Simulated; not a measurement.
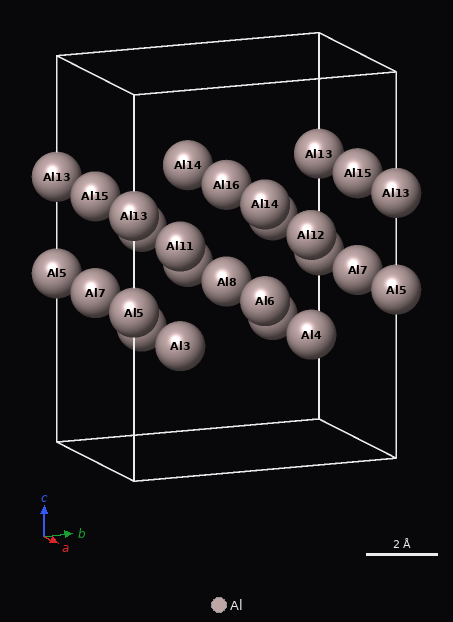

Fig. 1: The structure (spheres-only view of the cell of the calculation, with the vacuum cut short, seen slightly off an axis; atoms are numbered from 1 in the order of the input). An atom can appear more than once, as a periodic image.

**Al: single-point calculation**

System: Al (slab, 16 atoms in the cell).
Method: DFT PBE, scalar-relativistic, plane waves, PAW, PAW set soft_1, no spin polarisation.

The structure derives from an entry of the Crystallography Open Database. Figures and captions count atoms from 1; the log counts them from 0 in places.

The input:
```yaml
crystal:
  lattice:
    - [5.7135165837, 0.0, 0.0]
    - [0.0, 8.0801326415, 0.0]
    - [0.0, 0.0, 22.2432786849]
  atoms:
    - { symbol: Al, position: [0.25, 0.25, 0.1798296041] }
    - { symbol: Al, position: [0.25, 0.75, 0.1798296041] }
    - { symbol: Al, position: [0.75, 0.25, 0.1798296041] }
    - { symbol: Al, position: [0.75, 0.75, 0.1798296041] }
    - { symbol: Al, position: [0.0, 0.0, 0.2440458182] }
    - { symbol: Al, position: [0.0, 0.5, 0.2440458182] }
    - { symbol: Al, position: [0.5, 0.0, 0.2440458182] }
    - { symbol: Al, position: [0.5, 0.5, 0.2440458182] }
    - { symbol: Al, position: [0.25, 0.25, 0.31025987] }
    - { symbol: Al, position: [0.25, 0.75, 0.31025987] }
    - { symbol: Al, position: [0.75, 0.25, 0.31025987] }
    - { symbol: Al, position: [0.75, 0.75, 0.31025987] }
    - { symbol: Al, position: [0.0, 0.0, 0.3705963856] }
    - { symbol: Al, position: [0.0, 0.5, 0.3705963856] }
    - { symbol: Al, position: [0.5, 0.0, 0.3705963856] }
    - { symbol: Al, position: [0.5, 0.5, 0.3705963856] }
basis:
  ecutwfc: 420
kpoints:
  mp_grid: { grid: [5, 4, 1] }
hamiltonian:
  xc: pbe
  pseudopotentials: { kind: paw, paw: { folder: soft_1 } }
scf:
  occupations: { method: gaussian, width: 0.1 }
output:
  forces: true
  eigenvalues: true
efield:
  axis: 3
  dipole_correction: true
  ramp_width: 0.04
```

Command:
```bash
dft run input.yaml --threads 1 --pin off --max-ram 3072MiB --backend cpu --events-out ev --progress --plain --runs-dir out
```

Log:
```
Engine: dft, aarch64-unknown-linux-gnu
Pseudopotentials: kind: paw
Pseudopotential: Al, paw, valence charge 3, recommended cutoff 420 eV (normal), [file]
Functional definition: PBE
  parameter kappa = 0.804
  parameter beta = 0.06672455060314922
  exchange = pbe_x(kappa = kappa, mu = beta*pi^2/3)
  correlation = pbe_c(beta = beta)
Crystal: 16 atoms, lattice volume = 1026.883 Å³
Basis set: ecut = 420 eV, 20155 PW (Γ), exchange–correlation on 80×120×300 points (8 copies of the dense FFT grid, shifted against one another)
Bands: 40, of which v1, the nominal top of the filled ones, is band 24 counted from 1 (23 counted from 0)
Symmetry: 16 space group operations
Space group: Pmm2 (ITA 25), of the structure as read, at distance tolerance 1.0e-4 Å
k-points: 9 of 20
Non-local potential: Al, projectors of the file, l = 0: 2, l = 1: 2, l = 2: 1
PAW form: soft (Blöchl's): semilocal exchange-correlation on the pseudo side does not see the compensation charge
PAW one-centre angular grid: Al, 110 points (default); XC on 64 Gauss nodes
Initial density: superposition of atomic densities (neutral atoms: chi_scale 0, normalization atom)
Initial wavefunctions: pseudopotential atomic-orbital guess
Functional: x = pbe(κ = 0.804, μ = 0.2195149727645171), c = pbe(β = 0.06672455060314922)
SCF iter   1: F=—  HF=-8597.809891 eV  |F-HF|=—  |Δ(HF+E_count)|=         —  Δρ=1.55e-2  dr2=1.53e1  ethr=3.10e-3  p=-0.000 e·Å  D=-7.38e-10 V/Å  ΔV_dip=0.00 eV  dr2_dipole=2.04e-2  V_vac-E_F(+/−)=6.22/6.22 eV  ⟨swp⟩=9.0  Hψ=2289  notcnv=0
efield: sawtooth ramp at fractional position 0.7552 (placed from the atoms, in the widest stretch of the axis that holds none; the zero of the levels goes with the place), width 0.0400; the density the first Hamiltonian is built on has a dipole p = -0.000 e·Å; the dipole correction subtracts the counter field D = -7.38e-10 V/Å, which shifts the + side's vacuum level by +0.00 eV against the − side's; the planar-averaged density in the ramp window peaks in size at 1.4e-8 e/Å³
preconditioner: auto → LDOS  [metal: Δε(μ)=0.066 eV  Ē_g=6.111 eV  σ=0.100 eV  W_gap=0.36  n_scr=84 (ndim 8)  ℏωp=8.0 eV  f_vac=0.565  D(μ)=5.88/eV (n_scr^D=16)  β→1.0]
SCF iter   2: F=—  HF=-8595.833184 eV  |F-HF|=—  |Δ(HF+E_count)|=    1.98e0  Δρ=1.07e-2  dr2=8.05e0  ethr=3.10e-3  p=-0.003 e·Å  D=-4.45e-4 V/Å  ΔV_dip=0.01 eV  dr2_dipole=3.31e-3  V_vac-E_F(+/−)=3.24/3.23 eV  ⟨swp⟩=4.0  Hψ=928  notcnv=0  defer=67
SCF iter   3: F=—  HF=-8594.811375 eV  |F-HF|=—  |Δ(HF+E_count)|=    1.02e0  Δρ=1.42e-3  dr2=8.44e-2  ethr=3.10e-3  p=-0.002 e·Å  D=-2.77e-4 V/Å  ΔV_dip=0.01 eV  dr2_dipole=4.41e-5  V_vac-E_F(+/−)=4.35/4.34 eV  ⟨swp⟩=4.0  Hψ=830  notcnv=0  defer=62
SCF iter   4: F=—  HF=-8594.797816 eV  |F-HF|=—  |Δ(HF+E_count)|=   1.36e-2  Δρ=2.92e-4  dr2=1.77e-3  ethr=1.76e-4  p=-0.001 e·Å  D=-1.18e-4 V/Å  ΔV_dip=0.00 eV  dr2_dipole=3.48e-5  V_vac-E_F(+/−)=4.09/4.09 eV  ⟨swp⟩=2.1  Hψ=475  notcnv=0  defer=62
SCF iter   5: F=—  HF=-8594.798290 eV  |F-HF|=—  |Δ(HF+E_count)|=   4.74e-4  Δρ=9.27e-5  dr2=2.17e-4  ethr=3.70e-6  p=0.003 e·Å  D=5.47e-4 V/Å  ΔV_dip=-0.01 eV  dr2_dipole=8.76e-6  V_vac-E_F(+/−)=4.07/4.08 eV  ⟨swp⟩=2.2  Hψ=559  notcnv=0  defer=62
SCF iter   6: F=—  HF=-8594.798316 eV  |F-HF|=—  |Δ(HF+E_count)|=   2.58e-5  Δρ=2.32e-5  dr2=1.29e-5  ethr=4.52e-7  p=0.001 e·Å  D=1.45e-4 V/Å  ΔV_dip=-0.00 eV  dr2_dipole=1.50e-6  V_vac-E_F(+/−)=4.07/4.07 eV  ⟨swp⟩=2.0  Hψ=484  notcnv=0  defer=62
SCF iter   7: F=—  HF=-8594.798159 eV  |F-HF|=—  |Δ(HF+E_count)|=   1.57e-4  Δρ=6.14e-6  dr2=8.87e-7  ethr=2.69e-8  p=0.001 e·Å  D=2.60e-4 V/Å  ΔV_dip=-0.01 eV  dr2_dipole=1.71e-8  V_vac-E_F(+/−)=4.07/4.07 eV  ⟨swp⟩=2.0  Hψ=579  notcnv=0  defer=62
SCF iter   8: F=-8594.798160 eV  HF=-8594.798160 eV  |F-HF|=8.01e-8  |Δ(HF+E_count)|=   1.08e-6  Δρ=1.43e-6  dr2=5.60e-8  ethr=2.08e-10  p=0.001 e·Å  D=2.50e-4 V/Å  ΔV_dip=-0.01 eV  dr2_dipole=8.27e-12  V_vac-E_F(+/−)=4.07/4.07 eV  ⟨swp⟩=21.4  Hψ=2657  notcnv=0
the search or the solves at the SCF's close seem to have found levels that the self-consistency loop had missed (the run counts 1). By its estimate they hold under 1e-12 electrons; where the run keeps them, the occupations were computed again with them
SCF 1 converged in 8 iterations: F = -8594.798160 eV  dr2 = 5.60e-8
  greatest PAW one-centre occupation: 0.483 electrons in one spin orbital (limit 2), on the Al atom at site 3 (counted from 0), in its partial waves of l = 0
```

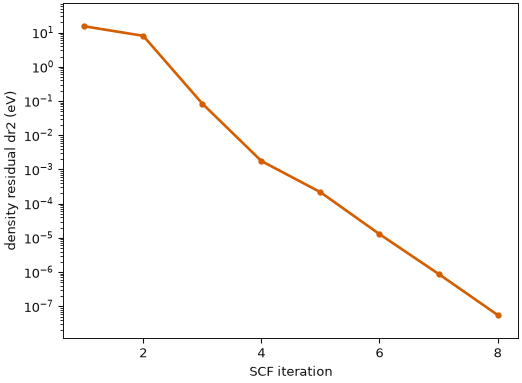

Fig. 2: Convergence of the self-consistent field: density residual dr2 against the SCF iteration. The residual falls at every step.

```
SCF converged after 8 iterations
Free energy (F): -8594.798160 eV
Harris-Foulkes:  -8594.798160 eV  (|F-HF|=8.01e-8)
Internal energy: -8594.760580 eV  (E = F + TS)
E sigma→0 (E₀):  -8594.779370 eV
Entropy (-TS):   -0.037580 eV (-2.349 meV/atom)
Fermi energy:    -0.915099 eV
Dipole field:    D = 0.000252 V/Å  (p = 0.001430 e·Å, saw-weighted, corrected)
Work function:   Φ+ = 4.0688 eV   Φ− = 4.0744 eV
Levels:          The Fermi level and band energies are counted from a zero that moves with the ramp; work functions are not
--- Per-component energies (eV) ---
  E_band       = -235.037124
  E_kinetic    = 332.311391
  E_local      = -8940.305224  (includes V_loc(G=0)·N_el)
  E_nonlocal   = 162.629691
  E_hartree    = 4354.984519
  E_xc         = -586.289232
  E_vxc        = -444.102543  (∫ρ·V_xc dr)
  E_paw        = -7509.788847  (= ΣΔE_a)
  E_vpaw       = -55.524176  (= ΣTr[D̂ρ^β])
  E_aug_tail   = -0.000033  (compensation charges beyond the density's cutoff)
  E_efield     = 0.000000  (sawtooth field / dipole correction)
  E_vefield    = -0.000261  (∫n·V_field dr)
  E_ewald      = 3591.697153
  E_smearing   = -0.037580  (= −TS)
  E_closure    = -0.000000  (closes the sum)
  Σ components = -8594.798160   (vs F -8594.798160, Δ=0.00e0)
--- Forces (eV/Å), atoms counted from 1 ---
  atom   1  Al     0.00000000    -0.00000000     0.21700280
  atom   2  Al     0.00000000     0.00000000     0.21700280
  atom   3  Al     0.00000000     0.00000000     0.21700280
  atom   4  Al     0.00000000    -0.00000000     0.21700280
  atom   5  Al     0.00000000     0.00000000    -0.20847944
  atom   6  Al     0.00000000    -0.00000000    -0.20847944
  atom   7  Al     0.00000000     0.00000000    -0.20847944
  atom   8  Al     0.00000000     0.00000000    -0.20847944
  atom   9  Al     0.00000000     0.00000000    -0.01190327
  atom  10  Al     0.00000000     0.00000000    -0.01190327
  atom  11  Al    -0.00000000    -0.00000000    -0.01190327
  atom  12  Al     0.00000000    -0.00000000    -0.01190327
  atom  13  Al     0.00000000    -0.00000000     0.00337774
  atom  14  Al    -0.00000000     0.00000000     0.00337774
  atom  15  Al     0.00000000     0.00000000     0.00337774
  atom  16  Al    -0.00000000    -0.00000000     0.00337774
  max |Σ_I F_I| component: 8.69e-6 eV/Å
--- Band table (eV; the first three rows and the last of 9) ---
  k-point 0: bands = ["-11.1491", "-8.9750", "-8.8948", "-8.7156", "-6.7410", "-6.6951", "-6.5553", "-6.5022", "-5.4236", "-4.7190", "-4.6848", "-4.4942", "-4.3623", "-4.3202", "-4.2997", "-3.2432", "-3.2098", "-3.0100", "-2.5675", "-2.5371", "-2.3733", "-1.7424", "-1.6749", "-1.4749", "-1.0660", "-1.0465", "-0.7061", "0.3176", "0.3556", "0.3972", "0.8900", "0.9228", "1.1048", "1.1342", "1.1616", "1.1636", "1.3681", "2.0313", "2.0600", "2.7277"]
  k-point 1: bands = ["-11.0089", "-9.8950", "-8.5819", "-7.8558", "-7.2876", "-6.6051", "-6.5595", "-5.5262", "-5.4865", "-5.4756", "-5.3150", "-4.4367", "-4.1927", "-4.1723", "-3.9144", "-3.5239", "-3.5065", "-2.9787", "-2.9336", "-2.4004", "-2.2200", "-1.9895", "-1.0181", "-0.9772", "-0.9554", "-0.9352", "-0.2244", "-0.1796", "-0.1564", "0.1129", "0.3287", "0.3417", "0.7996", "1.0602", "1.6148", "1.8414", "1.8592", "2.1143", "2.1707", "2.2393"]
  k-point 2: bands = ["-10.5895", "-10.5895", "-8.1902", "-8.1902", "-6.1987", "-6.1987", "-6.1542", "-6.1542", "-6.1328", "-6.1328", "-5.0683", "-5.0683", "-3.8225", "-3.8225", "-3.8024", "-3.8024", "-3.5017", "-3.5017", "-2.0804", "-2.0804", "-1.8657", "-1.8657", "-1.7947", "-1.7947", "-0.6838", "-0.6838", "-0.6609", "-0.6609", "0.2691", "0.2691", "0.7594", "0.7594", "0.7812", "0.7812", "1.1049", "1.1049", "2.2369", "2.2369", "2.2568", "2.2568"]
  k-point 8: bands = ["-9.8722", "-9.8722", "-8.9809", "-8.9809", "-7.4792", "-7.4792", "-6.5977", "-6.5977", "-5.4385", "-5.4385", "-4.5823", "-4.5823", "-4.3642", "-4.3642", "-3.5013", "-3.5013", "-2.8251", "-2.8251", "-2.0585", "-2.0585", "-1.9867", "-1.9867", "-1.4408", "-1.4408", "-0.4571", "-0.4571", "0.3295", "0.3295", "0.5464", "0.5464", "0.9682", "0.9682", "1.6767", "1.6767", "1.7057", "1.7057", "2.2108", "2.2108", "2.7418", "2.7418"]
```

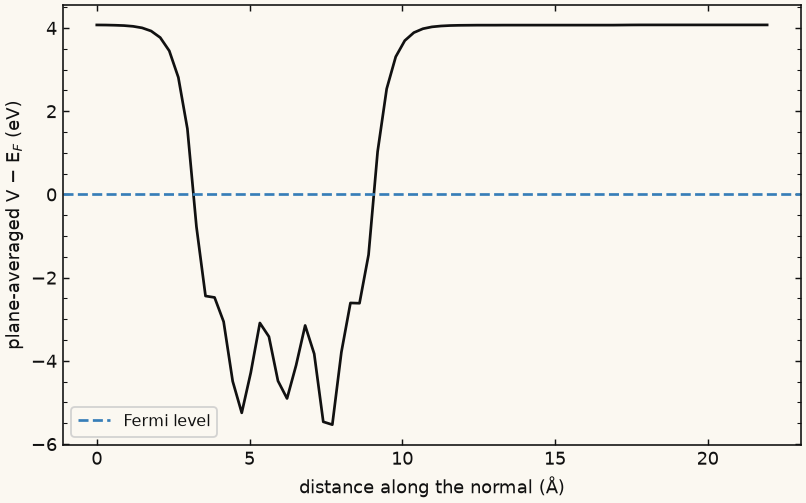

Fig. 3: Plane average of the electrostatic potential energy of an electron across the cell, from the Fermi level. The vacuum level lies 4.07 eV above the Fermi level.

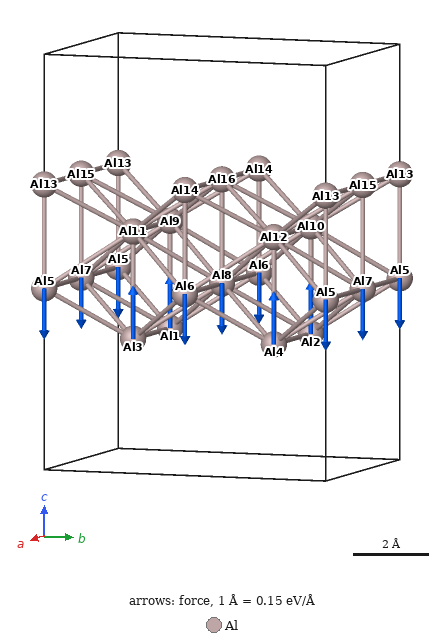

Fig. 4: Forces on the atoms as blue arrows (ball-and-stick view of the cell of the calculation, with the vacuum cut short, seen slightly off an axis; atoms are numbered from 1 in the order of the input); the smallest are left out. The largest act on Al1, Al2, Al3, Al4 (0.22 eV/Å); Al5, Al6, Al7, Al8 (0.21 eV/Å). The geometry is not a stationary point of this energy.

Results in brief:

```json
{"quantity": "outcome", "value": "converged"}
{"quantity": "electrons treated", "value": "48"}
{"quantity": "free energy", "value": "−8594.7982 eV"}
{"quantity": "work function, top face", "value": "4.07 eV"}
{"quantity": "work function, bottom face", "value": "4.07 eV"}
{"quantity": "Fermi energy", "value": "−0.915 eV"}
{"quantity": "gap on the k-point mesh", "value": "none (metallic)"}
{"quantity": "work function (upper face)", "value": "4.07 eV"}
{"quantity": "largest force (length of the vector)", "value": "0.217 eV/Å"}
{"quantity": "hardware", "value": "1 thread of Arm Neoverse V1, 24 GiB of memory available, shared host"}
{"quantity": "wall time", "value": "42 s"}
{"quantity": "peak memory", "value": "0.89 GiB"}
```
